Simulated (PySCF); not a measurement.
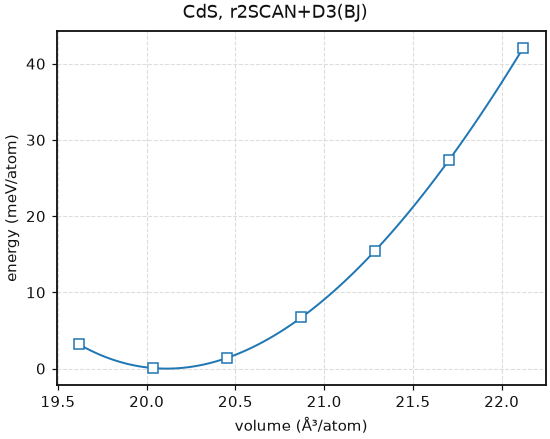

The picture above shows the energy against volume for CdS, space group Fm-3m (No. 225).

Cell as given: a = 3.894 Å, b = 3.894 Å, c = 3.894 Å, α = 60.00°, β = 60.00°, γ = 60.00°; 2 atoms.

How it was computed, with PySCF 2.14.0: periodic DFT in Gaussian orbitals, no spin polarisation; energies at scaled volumes of the given cell, shape and fractions fixed, counted from the fit's minimum, third-order Birch-Murnaghan fit. Level: r2SCAN with D3(BJ).

k mesh 4×4×4; occupations Fermi–Dirac; smearing width 0.05 eV; potentials DZVP MOLOPT SR/GTH PBE; density cutoff 78 Ha; program settings basis Cd DZVP-MOLOPT-SR-GTH-q12, basis S DZVP-MOLOPT-SR-GTH-q6.

> Give the fitted equation-of-state parameters.

A third-order Birch–Murnaghan fit gives V0 = 20.11 Å³/atom, B0 = 80.4 GPa and B′ = 4.7.

Note: coarse k mesh.

The PySCF run behind this (2 atoms in its input) took 12 min of wall time on 4 threads of Arm Neoverse V2. The host was shared with other jobs, which can slow a run.
